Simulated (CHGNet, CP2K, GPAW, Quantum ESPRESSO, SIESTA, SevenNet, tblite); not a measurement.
# Which run comes nearest? I4/m (COD entry) Ti5Te4, size series (72 atoms)

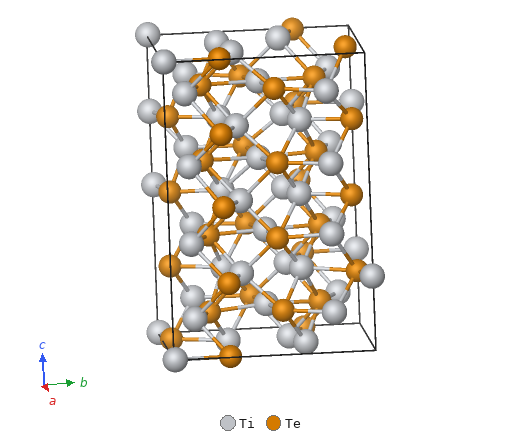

The cell (titanium light grey, tellurium orange). Bonds to atoms that aren't drawn are left out. Some periodic images of atoms are drawn too.

The cell holds 72 atoms: 40 Ti and 32 Te. Cell: a = 10.164 Å, b = 10.164 Å, c = 15.088 Å, α = 90.0°, β = 90.0°, γ = 90.0°. It derives from Ti5Te4 (I4/m (measured, COD)), repeated 1×1×4. I4/m (COD entry) Ti5Te4 (cell 10.16, 10.16, 3.772, 90, 90, 90), 1 x 1 x 4 conventional cells; every coordinate displaced by a Gaussian of 0.05 Å. Then every atom was moved at random, 0.05 Å r.m.s. a Cartesian component.

Geometry: as built.

The reference, a calculation:

- method: Kohn-Sham DFT, PBE, SSSP efficiency 1.3.0 pseudopotentials, plane waves (Quantum ESPRESSO 7.5); sssp-pbe-1.3.0-efficiency, cutoffs 45/360 Ry, Γ point
- r.m.s. force component: 0.703 eV/Å
- longest force: 2.806 eV/Å
- pressure: 1.668 GPa
- time: 6 min on 4 MPI ranks of Arm Neoverse V1, shared host
- CPU time: 24 min

Runs, in no order:
A. SevenNet l3i5 potential: machine-learned interatomic potential SevenNet l3i5, trained on PBE(+U) plane-wave data
B. CHGNet 0.3.0 potential: machine-learned interatomic potential CHGNet 0.3.0, trained on PBE(+U) plane-wave data
C. SIESTA PBE, DZP, shift 0.01 Ry, mesh 200 Ry: Kohn-Sham DFT, PBE, PseudoDojo 0.4.1 norm-conserving pseudopotentials (converted to PSML), numerical atomic orbitals (DZP), diagonalisation
D. CP2K PBE, DZVP-MOLOPT-SR, 800/50 Ry, diagonalisation: Kohn-Sham DFT, PBE, GTH-PBE pseudopotentials, Gaussian and plane waves, DZVP-MOLOPT-SR-GTH, diagonalisation
E. CHGNet r2SCAN potential: machine-learned interatomic potential CHGNet r2SCAN, trained on r2SCAN plane-wave data

Q: Order them from the smallest to the largest r.m.s. force difference.

D, C, A, B, E.

| run | Δ force, r.m.s. (meV/Å) | share of r.m.s. force (%) |
| --- | --- | --- |
| D. CP2K PBE, DZVP-MOLOPT-SR, 800/50 Ry, diagonalisation | 24.9 | 3.54 |
| C. SIESTA PBE, DZP, shift 0.01 Ry, mesh 200 Ry | 97.1 | 13.8 |
| A. SevenNet l3i5 potential | 199 | 28.3 |
| B. CHGNet 0.3.0 potential | 351 | 49.9 |
| E. CHGNet r2SCAN potential | 538 | 76.6 |

Machine-learned potentials mimic data converged in k, so the reference's own k-point error enters their differences. The runs have no spin polarisation, so any moments at edges, vacancies or dangling bonds can't form. The electronic-structure runs sample only Γ, in a cell whose shortest periodic width is 10 Å, which is coarse for a cell with partly filled levels.

[Hosts, paths, dates, database ids (printed as entryN), source tags and the programs' standing remarks are cut or masked in the printed files.]
